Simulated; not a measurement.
# Run report: BSiH3OF (charge −1), geometry relaxation

- system: BSiH3OF, charge −1
- method: RKS PBE0-D4/def2-TZVPD

Figures and captions count atoms from 1; the log counts them from 0 in places.

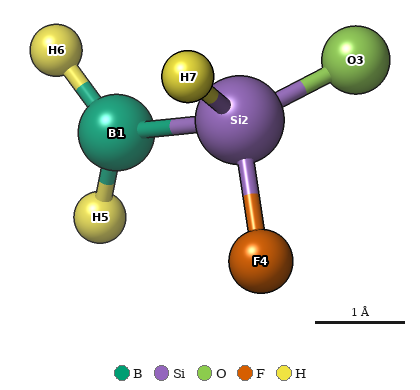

Fig. 1: The input geometry (ball-and-stick view, seen at a tilt; atoms are numbered from 1 in the order of the input). Bond lengths as drawn: B–H 1.18 Å, B–Si 1.96 Å, F–Si 1.70 Å, H–Si 1.52 Å and O–Si 1.54 Å.

The input:
```yaml
crystal:
  periodic: [false, false, false]
  atoms:
    - {symbol: B, position_ang: [-0.855930, 0.645810, 0.470960]}
    - {symbol: Si, position_ang: [0.610650, -0.327960, -0.381050]}
    - {symbol: O, position_ang: [0.933350, 0.096010, -1.825880]}
    - {symbol: F, position_ang: [0.182020, -1.965800, -0.257160]}
    - {symbol: H, position_ang: [-1.974340, 0.269090, 0.516910]}
    - {symbol: H, position_ang: [-0.692540, 1.727850, 0.918680]}
    - {symbol: H, position_ang: [1.796790, -0.445010, 0.557540]}
basis:
  gaussian: {orbitals: def2-TZVPD}
total_charge: -1
hamiltonian: {xc: pbe0, dispersion: d4}
relax: {f_tol: 0.005, max_steps: 200}
```

Machine: 2 threads of Arm Neoverse V2, 23 GiB of memory available, shared host.

Launched with:
```bash
dft run in.yaml --threads 2 --pin off --events-out ev --progress --plain --max-ram 4352MiB
```

Log:
```
Functional definition: PBE0
  name "PBE0"
  cite "Adamo & Barone, J. Chem. Phys. 110, 6158 (1999) doi:10.1063/1.478522"
  cite "Perdew, Burke & Ernzerhof, Phys. Rev. Lett. 77, 3865 (1996) doi:10.1103/PhysRevLett.77.3865"
  parent pbe
  parameter a = 0.25
  parameter kappa = 0.804
  parameter beta = 0.06672455060314922
  exchange = (1 - a)*pbe_x(kappa = kappa, mu = beta*pi^2/3) + a*exact_x
  correlation = pbe_c(beta = beta)
995 factors; their error is unknown
mean field evaluation 1: about -13359.5282 eV, gradient 4.1e1 eV
mean field evaluation 2: about -13325.9717 eV, gradient 1.3e2 eV
mean field evaluation 4: about -13362.7187 eV, gradient 7.6e0 eV
mean field evaluation 8: about -13362.8201 eV, gradient 1.9e-1 eV
mean field evaluation 16: about -13362.8202 eV, gradient 3.7e-5 eV
mean field -13362.82019490 eV, -491.0745845178 hartree, gradient 3.7e-5 eV, S^2 0.000000; 0 other end points of the search recorded, 0 dependent functions left out
the calculation of the forces begins
reference -13362.82024007 eV, -491.0745861775 hartree; 20, 20 occupied and 167, 167 virtual orbitals, 995 factors
relax step   1: F+E_penalty+E_count = -13362.93808031 eV  Δ(F+E_penalty+E_count) = +0.000e0 eV  max|allowed force component| = 2.187e0 eV/Å  Δτ_max = 0.0000 Å  (28 SCF iters, accepted)
these checks for a lower state are left out or cut short: starts, cluster_reference, orbital_swaps, neighbouring_geometries, increment
995 factors; their error is unknown
mean field -13362.91738717 eV, -491.0781562676 hartree, gradient 1.1e-5 eV, S^2 0.000000; 0 other end points of the search recorded, 0 dependent functions left out
[... from here on the field's lines of each further geometry are left out, up to the last ...]
relax step   2: F+E_penalty+E_count = -13363.03564441 eV  Δ(F+E_penalty+E_count) = -9.756e-2 eV  max|allowed force component| = 1.080e0 eV/Å  Δτ_max = 0.0695 Å  (34 SCF iters, accepted)
relax step   3: F+E_penalty+E_count = -13363.07234089 eV  Δ(F+E_penalty+E_count) = -3.670e-2 eV  max|allowed force component| = 4.215e-1 eV/Å  Δτ_max = 0.0901 Å  (34 SCF iters, accepted)
relax step   4: F+E_penalty+E_count = -13363.09283626 eV  Δ(F+E_penalty+E_count) = -2.050e-2 eV  max|allowed force component| = 3.099e-1 eV/Å  Δτ_max = 0.1044 Å  (33 SCF iters, accepted)
relax step   5: F+E_penalty+E_count = -13363.09476161 eV  Δ(F+E_penalty+E_count) = -1.925e-3 eV  max|allowed force component| = 5.381e-1 eV/Å  Δτ_max = 0.1191 Å  (33 SCF iters, accepted)
relax step   6: F+E_penalty+E_count = -13363.11816064 eV  Δ(F+E_penalty+E_count) = -2.340e-2 eV  max|allowed force component| = 3.484e-1 eV/Å  Δτ_max = 0.0343 Å  (35 SCF iters, accepted)
relax step   7: F+E_penalty+E_count = -13363.12637051 eV  Δ(F+E_penalty+E_count) = -8.210e-3 eV  max|allowed force component| = 2.987e-1 eV/Å  Δτ_max = 0.0658 Å  (33 SCF iters, accepted)
relax step   8: F+E_penalty+E_count = -13363.14937567 eV  Δ(F+E_penalty+E_count) = -2.301e-2 eV  max|allowed force component| = 2.031e-1 eV/Å  Δτ_max = 0.1268 Å  (32 SCF iters, accepted)
relax step   9: F+E_penalty+E_count = -13363.20056351 eV  Δ(F+E_penalty+E_count) = -5.119e-2 eV  max|allowed force component| = 5.747e-1 eV/Å  Δτ_max = 0.1952 Å  (39 SCF iters, accepted)
relax step  10: F+E_penalty+E_count = -13363.30223763 eV  Δ(F+E_penalty+E_count) = -1.017e-1 eV  max|allowed force component| = 7.773e-1 eV/Å  Δτ_max = 0.1950 Å  (37 SCF iters, accepted)
relax step  11: F+E_penalty+E_count = -13363.46864239 eV  Δ(F+E_penalty+E_count) = -1.664e-1 eV  max|allowed force component| = 1.311e0 eV/Å  Δτ_max = 0.1926 Å  (39 SCF iters, accepted)
relax step  12: F+E_penalty+E_count = -13363.58097203 eV  Δ(F+E_penalty+E_count) = -1.123e-1 eV  max|allowed force component| = 9.032e-1 eV/Å  Δτ_max = 0.0729 Å  (31 SCF iters, accepted)
relax step  13: F+E_penalty+E_count = -13363.74207615 eV  Δ(F+E_penalty+E_count) = -1.611e-1 eV  max|allowed force component| = 1.425e0 eV/Å  Δτ_max = 0.1954 Å  (37 SCF iters, accepted)
relax step  14: F+E_penalty+E_count = -13363.70818107 eV  Δ(F+E_penalty+E_count) = +3.390e-2 eV  max|allowed force component| = 1.179e0 eV/Å  Δτ_max = 0.1994 Å  (37 SCF iters, rejected (line search))
relax step  15: F+E_penalty+E_count = -13363.84899290 eV  Δ(F+E_penalty+E_count) = -1.069e-1 eV  max|allowed force component| = 2.511e-1 eV/Å  Δτ_max = 0.0912 Å  (31 SCF iters, accepted)
relax step  16: F+E_penalty+E_count = -13363.85264388 eV  Δ(F+E_penalty+E_count) = -3.651e-3 eV  max|allowed force component| = 8.128e-2 eV/Å  Δτ_max = 0.0201 Å  (34 SCF iters, accepted)
relax step  17: F+E_penalty+E_count = -13363.85319695 eV  Δ(F+E_penalty+E_count) = -5.531e-4 eV  max|allowed force component| = 1.832e-2 eV/Å  Δτ_max = 0.0088 Å  (33 SCF iters, accepted)
relax step  18: F+E_penalty+E_count = -13363.85337894 eV  Δ(F+E_penalty+E_count) = -1.820e-4 eV  max|allowed force component| = 2.055e-2 eV/Å  Δτ_max = 0.0080 Å  (33 SCF iters, accepted)
relax step  19: F+E_penalty+E_count = -13363.85341935 eV  Δ(F+E_penalty+E_count) = -4.041e-5 eV  max|allowed force component| = 8.757e-3 eV/Å  Δτ_max = 0.0046 Å  (34 SCF iters, accepted)
the calculation of the forces begins
reference -13363.73483889 eV, -491.1081970643 hartree; 20, 20 occupied and 167, 167 virtual orbitals, 995 factors
relax step  20: F+E_penalty+E_count = -13363.85342244 eV  Δ(F+E_penalty+E_count) = -3.096e-6 eV  max|allowed force component| = 1.831e-3 eV/Å  Δτ_max = 0.0005 Å  (22 SCF iters, accepted)
995 factors; their error is unknown
mean field evaluation 160: about -13363.7181 eV, gradient 5.1e-2 eV
```

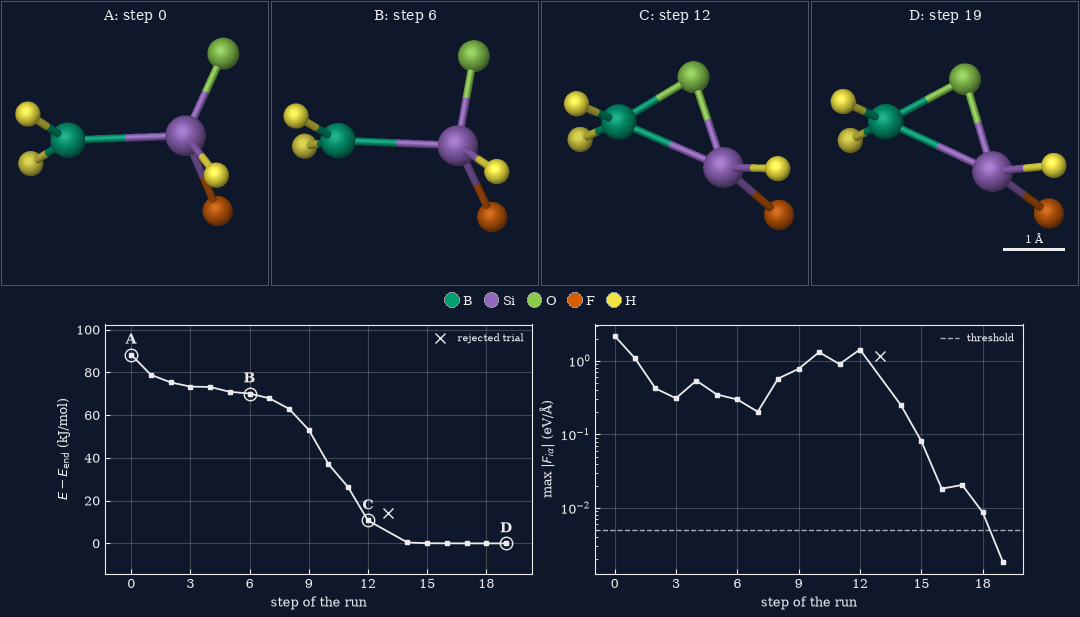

Fig. 2: Frames of the relaxation (ball-and-stick view, seen at a tilt) above the curves, on which the letters mark them (the first geometry is step 0 here and step 1 in the log).

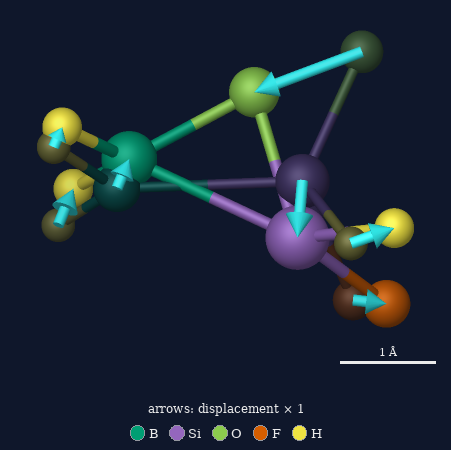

Fig. 3: Start (faint) and end (solid) with the displacements as teal arrows, at true length (ball-and-stick view, seen at a tilt). The two geometries are laid on each other by the best rigid fit. The largest move after the best rigid fit is that of O3, 1.21 Å. Largest moves by element: O 1.21 Å, Si 0.62 Å, H 0.48 Å, F 0.35 Å, B 0.34 Å. Among the contacts that change: B1–O3 2.963 → 1.500 Å, Si2–O3 1.540 → 1.660 Å, Si2–F4 1.698 → 1.646 Å, B1–H5 1.181 → 1.221 Å. New bonds form: B1–O3 (2.96 → 1.50 Å). Among the angles that change: B1–Si2–O3 115.4° → 47.7°, B1–Si2–H7 110.8° → 133.2°, B1–Si2–F4 105.0° → 125.6°. After 19 geometry steps the energy has fallen by 88.3 kJ/mol. The largest force component goes from 2.2 to 0.0018 eV/Å. The line search rejected the trial step at point 13 (counted from 0) and went back. (Atoms are counted from 1 in the order of the input.)

```
mean field -13363.73479676 eV, -491.1081955160 hartree, gradient 7.9e-5 eV, S^2 0.000000; 1 other end points of the search recorded, 0 dependent functions left out
the calculation of the forces begins
reference -13363.73483889 eV, -491.1081970643 hartree; 20, 20 occupied and 167, 167 virtual orbitals, 995 factors
Total energy: -13363.85346457 eV, -491.1125564779 hartree
Atom 0 at    -0.780154     0.758508     0.141840 Å, force     0.001529    -0.001831    -0.000684 eV/Å
Atom 1 at     0.620242    -0.636535     0.168531 Å, force     0.000447     0.000576     0.001118 eV/Å
Atom 2 at     0.149581     0.450803    -0.994509 Å, force    -0.001708     0.001362     0.001715 eV/Å
Atom 3 at     0.445894    -2.180963    -0.372499 Å, force    -0.000041    -0.001437    -0.000624 eV/Å
Atom 4 at    -1.934230     0.374878     0.033653 Å, force    -0.000223     0.000301    -0.000580 eV/Å
Atom 5 at    -0.627027     1.822007     0.721921 Å, force     0.000374     0.000705    -0.000666 eV/Å
Atom 6 at     2.125693    -0.588707     0.301063 Å, force    -0.000379     0.000324    -0.000279 eV/Å
Dipole moment:     0.365333    -0.441066    -0.056563 e Å
```

Trajectory as extended XYZ (Å, eV, eV/Å), 20 frames, from step=1 to step=20:
```
7
Properties=species:S:1:pos:R:3:forces:R:3 step=1 energy=-13362.93808
B    -0.8559    0.6458    0.4710   -0.1162   0.2261  -0.0231
Si    0.6107   -0.3280   -0.3810    0.5757  -2.1865   0.4420
O     0.9334    0.0960   -1.8259   -0.0700   0.6343  -0.8785
F     0.1820   -1.9658   -0.2572   -0.0136   0.7021  -0.0064
H    -1.9743    0.2691    0.5169   -0.5805  -0.2007  -0.0266
H    -0.6925    1.7279    0.9187    0.0827   0.5547   0.2832
H     1.7968   -0.4450    0.5575    0.1220   0.2701   0.2094
7
Properties=species:S:1:pos:R:3:forces:R:3 step=2 energy=-13363.03564
B    -0.8458    0.6433    0.4716   -0.0485   0.0823  -0.0119
Si    0.6387   -0.3779   -0.3758   -0.1208  -1.0804   0.3064
O     0.8895    0.1057   -1.8292    0.0193   0.2653  -0.3071
F     0.1524   -1.9906   -0.2706    0.3273   0.6543   0.0654
H    -1.9878    0.2761    0.4757   -0.2005  -0.0209  -0.0558
H    -0.6779    1.7336    0.9451    0.0231   0.1793   0.0933
H     1.8310   -0.3902    0.5832    0.0001  -0.0800  -0.0902
7
Properties=species:S:1:pos:R:3:forces:R:3 step=3 energy=-13363.07234
B    -0.8545    0.6464    0.4832   -0.0570  -0.0021  -0.1284
Si    0.6424   -0.4082   -0.3635   -0.1563  -0.3989   0.1376
O     0.8378    0.1156   -1.8232   -0.0482   0.0651   0.1328
F     0.2084   -2.0172   -0.2545    0.1904   0.4215   0.0427
H    -2.0244    0.3254    0.4099    0.1337   0.0651  -0.0210
H    -0.6714    1.7370    0.9818   -0.0099  -0.0826  -0.0110
H     1.8618   -0.3990    0.5664   -0.0526  -0.0682  -0.1527
7
Properties=species:S:1:pos:R:3:forces:R:3 step=4 energy=-13363.09284
B    -0.8620    0.6474    0.4712   -0.0002  -0.0562   0.0199
Si    0.6446   -0.4283   -0.3385   -0.1833   0.2432  -0.0912
O     0.7675    0.1264   -1.8020   -0.0227  -0.0299   0.3099
F     0.2537   -2.0208   -0.2158    0.0363  -0.1135   0.0287
H    -2.0442    0.3760    0.3207    0.2954   0.0856  -0.0337
H    -0.6631    1.7106    1.0314   -0.0540  -0.1238  -0.1179
H     1.9035   -0.4113    0.5329   -0.0715  -0.0054  -0.1157
7
Properties=species:S:1:pos:R:3:forces:R:3 step=5 energy=-13363.09476
B    -0.8532    0.6210    0.5150   -0.2391   0.2387  -0.5381
Si    0.6330   -0.4524   -0.3025    0.0101   0.4238  -0.0970
O     0.6746    0.1624   -1.7522   -0.0726  -0.1102   0.4860
F     0.3035   -2.0494   -0.2009   -0.0485  -0.3196  -0.0145
H    -2.0310    0.4289    0.2148    0.4235  -0.0232   0.2202
H    -0.6585    1.7112    1.0237   -0.0242  -0.2160   0.0434
H     1.9315   -0.4216    0.5021   -0.0493   0.0066  -0.1000
7
Properties=species:S:1:pos:R:3:forces:R:3 step=6 energy=-13363.11816
B    -0.8494    0.6383    0.4857   -0.2086   0.0134  -0.1927
Si    0.6312   -0.4553   -0.2913   -0.0238   0.2173  -0.0520
O     0.6611    0.1723   -1.7326   -0.0637  -0.0514   0.2711
F     0.3040   -2.0624   -0.1987   -0.0042  -0.0774  -0.0074
H    -2.0244    0.4233    0.2133    0.3484   0.0264   0.0854
H    -0.6620    1.7083    1.0304    0.0036  -0.1095  -0.0525
H     1.9395   -0.4246    0.4933   -0.0517  -0.0187  -0.0518
7
Properties=species:S:1:pos:R:3:forces:R:3 step=7 energy=-13363.12637
B    -0.8429    0.6467    0.4875    0.0917  -0.0444  -0.1786
Si    0.6351   -0.4522   -0.2704   -0.0066   0.2987   0.0322
O     0.6511    0.2165   -1.6926   -0.1117  -0.0624   0.1590
F     0.2685   -2.0483   -0.1937    0.0057  -0.1775  -0.0489
H    -1.9894    0.3676    0.2142    0.0505   0.0495   0.0333
H    -0.6873    1.7391    0.9857   -0.0015  -0.0531  -0.0111
H     1.9648   -0.4694    0.4693   -0.0281  -0.0109   0.0141
7
Properties=species:S:1:pos:R:3:forces:R:3 step=8 energy=-13363.14938
B    -0.8297    0.6502    0.4697    0.0878  -0.0817  -0.1242
Si    0.6315   -0.4670   -0.2304   -0.0403   0.0914   0.0470
O     0.5586    0.2681   -1.6230   -0.0789  -0.0782   0.2031
F     0.2972   -2.0780   -0.1973    0.0475   0.0161  -0.0797
H    -1.9641    0.3748    0.1665   -0.0403   0.0174  -0.0061
H    -0.6795    1.7446    0.9547    0.0418   0.0374  -0.0148
H     1.9860   -0.4927    0.4598   -0.0176  -0.0023  -0.0253
7
Properties=species:S:1:pos:R:3:forces:R:3 step=9 energy=-13363.20056
B    -0.8200    0.6501    0.4459    0.0272   0.0609  -0.3170
Si    0.6195   -0.4940   -0.1573    0.1171  -0.1395  -0.2110
O     0.4279    0.3413   -1.4978   -0.1333  -0.1654   0.5747
F     0.3519   -2.1221   -0.2207    0.0330   0.2270  -0.0666
H    -1.9460    0.3899    0.1025   -0.0313  -0.0289   0.0460
H    -0.6525    1.7589    0.8901    0.0596   0.0175   0.0020
H     2.0192   -0.5242    0.4373   -0.0723   0.0284  -0.0281
7
Properties=species:S:1:pos:R:3:forces:R:3 step=10 energy=-13363.30224
B    -0.8055    0.6528    0.4109    0.1823   0.1434  -0.7535
Si    0.6215   -0.5252   -0.0962   -0.0574  -0.0564  -0.0594
O     0.3060    0.4079   -1.3609   -0.1302  -0.2293   0.7773
F     0.3783   -2.1479   -0.2496    0.0898   0.2168  -0.0941
H    -1.9255    0.3840    0.0551   -0.0641  -0.0584   0.1489
H    -0.6234    1.7739    0.8181    0.0386  -0.0144   0.0778
H     2.0487   -0.5455    0.4226   -0.0589  -0.0018  -0.0970
7
Properties=species:S:1:pos:R:3:forces:R:3 step=11 energy=-13363.46864
B    -0.8025    0.6683    0.3651    0.3020   0.3255  -1.3108
Si    0.6111   -0.5519   -0.0136    0.3254  -0.2846  -0.0125
O     0.2142    0.4642   -1.2012   -0.2902  -0.2382   0.8292
F     0.4281   -2.1667   -0.2852   -0.0693   0.2127  -0.0770
H    -1.9250    0.3793    0.0225   -0.0834  -0.0647   0.2987
H    -0.6064    1.8005    0.7361   -0.0484  -0.0624   0.2960
H     2.0807   -0.5935    0.3764   -0.1360   0.1116  -0.0235
7
Properties=species:S:1:pos:R:3:forces:R:3 step=12 energy=-13363.58097
B    -0.7877    0.6859    0.2959    0.2867   0.1454  -0.9032
Si    0.6168   -0.5670   -0.0123    0.0592  -0.2933   0.4780
O     0.2082    0.4439   -1.1924   -0.5219   0.2170   0.5120
F     0.4256   -2.1708   -0.3006    0.0416   0.0550  -0.1105
H    -1.9377    0.3800    0.0525    0.0734   0.0024   0.0903
H    -0.5944    1.7920    0.7614   -0.0083  -0.1158   0.0129
H     2.0693   -0.5641    0.3956    0.0693  -0.0107  -0.0794
7
Properties=species:S:1:pos:R:3:forces:R:3 step=13 energy=-13363.74208
B    -0.7444    0.7234    0.1280   -1.4247   0.7209   1.1855
Si    0.6111   -0.6194    0.0821    0.0816  -0.4263   0.9646
O     0.0914    0.4649   -1.0372    0.9450  -0.1666  -1.4149
F     0.4578   -2.1910   -0.3451    0.0711  -0.0504  -0.2930
H    -1.9328    0.3855    0.0463    0.1992   0.0856   0.0232
H    -0.5625    1.7830    0.7453   -0.0602  -0.1550  -0.1609
H     2.0795   -0.5465    0.3805    0.1880  -0.0082  -0.3047
7
Properties=species:S:1:pos:R:3:forces:R:3 step=14 energy=-13363.70818 accepted=F
B    -0.8021    0.7911    0.1377    0.4843  -0.0348  -0.6517
Si    0.5769   -0.6757    0.2703    0.9529  -0.1878  -1.1791
O     0.1929    0.4180   -0.9466   -1.0637   0.2601   1.0117
F     0.5399   -2.1873   -0.4268   -0.4793   0.0296   0.3499
H    -1.9593    0.4019    0.0503    0.1488  -0.0154  -0.0870
H    -0.6496    1.8772    0.6882    0.0226  -0.2105   0.0080
H     2.1012   -0.6251    0.2270   -0.0658   0.1588   0.5482
7
Properties=species:S:1:pos:R:3:forces:R:3 step=15 energy=-13363.84899
B    -0.7840    0.7600    0.1441    0.0333  -0.0295  -0.1319
Si    0.6069   -0.6470    0.1689    0.1561  -0.0441  -0.2173
O     0.1382    0.4399   -1.0038   -0.0440  -0.0778   0.2511
F     0.4771   -2.1998   -0.3858   -0.0450   0.1981   0.0858
H    -1.9456    0.4001    0.0403    0.0083  -0.0161  -0.0032
H    -0.6115    1.8225    0.7217    0.0115  -0.0187   0.0084
H     2.1188   -0.5758    0.3146   -0.1203  -0.0119   0.0072
7
Properties=species:S:1:pos:R:3:forces:R:3 step=16 energy=-13363.85264
B    -0.7825    0.7554    0.1425    0.0078   0.0087  -0.0187
Si    0.6142   -0.6393    0.1622    0.0284  -0.0547  -0.0246
O     0.1416    0.4448   -1.0026   -0.0112  -0.0161   0.0398
F     0.4630   -2.1906   -0.3748   -0.0121   0.0813   0.0180
H    -1.9430    0.3921    0.0357    0.0077  -0.0130  -0.0051
H    -0.6117    1.8150    0.7257   -0.0077   0.0006  -0.0031
H     2.1184   -0.5774    0.3113   -0.0128  -0.0067  -0.0062
7
Properties=species:S:1:pos:R:3:forces:R:3 step=17 energy=-13363.85320
B    -0.7822    0.7564    0.1413    0.0065   0.0165   0.0104
Si    0.6169   -0.6388    0.1663    0.0149  -0.0082   0.0153
O     0.1452    0.4467   -0.9968   -0.0066   0.0038  -0.0183
F     0.4565   -2.1849   -0.3734   -0.0137  -0.0023  -0.0060
H    -1.9401    0.3856    0.0337    0.0013  -0.0103  -0.0037
H    -0.6172    1.8171    0.7240   -0.0105   0.0013  -0.0008
H     2.1210   -0.5822    0.3050    0.0081  -0.0008   0.0030
7
Properties=species:S:1:pos:R:3:forces:R:3 step=18 energy=-13363.85338
B    -0.7810    0.7577    0.1417    0.0136  -0.0004   0.0047
Si    0.6195   -0.6378    0.1672   -0.0076   0.0205   0.0205
O     0.1479    0.4490   -0.9953   -0.0030   0.0051  -0.0099
F     0.4490   -2.1821   -0.3728   -0.0017  -0.0172  -0.0093
H    -1.9364    0.3787    0.0335   -0.0015  -0.0037  -0.0013
H    -0.6233    1.8202    0.7228   -0.0044  -0.0008  -0.0023
H     2.1243   -0.5857    0.3028    0.0048  -0.0036  -0.0023
7
Properties=species:S:1:pos:R:3:forces:R:3 step=19 energy=-13363.85342
B    -0.7801    0.7582    0.1421    0.0000   0.0035  -0.0021
Si    0.6200   -0.6367    0.1685    0.0053   0.0048   0.0032
O     0.1495    0.4507   -0.9944   -0.0015   0.0016  -0.0013
F     0.4458   -2.1807   -0.3726   -0.0008  -0.0088  -0.0023
H    -1.9341    0.3748    0.0335   -0.0022   0.0002   0.0008
H    -0.6266    1.8220    0.7217   -0.0011  -0.0005   0.0009
H     2.1254   -0.5883    0.3011    0.0003  -0.0008   0.0008
7
Properties=species:S:1:pos:R:3:forces:R:3 step=20 energy=-13363.85342
B    -0.7802    0.7585    0.1418    0.0015  -0.0018  -0.0007
Si    0.6202   -0.6365    0.1685    0.0004   0.0006   0.0011
O     0.1496    0.4508   -0.9945   -0.0017   0.0014   0.0017
F     0.4459   -2.1810   -0.3725    0.0000  -0.0014  -0.0006
H    -1.9342    0.3749    0.0337   -0.0002   0.0003  -0.0006
H    -0.6270    1.8220    0.7219    0.0004   0.0007  -0.0007
H     2.1257   -0.5887    0.3011   -0.0004   0.0003  -0.0003
```

Key numbers:

```csv
quantity,value
outcome,converged
total energy,−13363.8535 eV
mean-field energy,−13363.7348 eV
dispersion energy,−0.1186 eV
SCF solution under orbital rotations,stable
largest force (length of the vector) at the end,0.003 eV/Å
wall time,94 s (CPU time 3 min)
peak memory,0.4 GiB
```
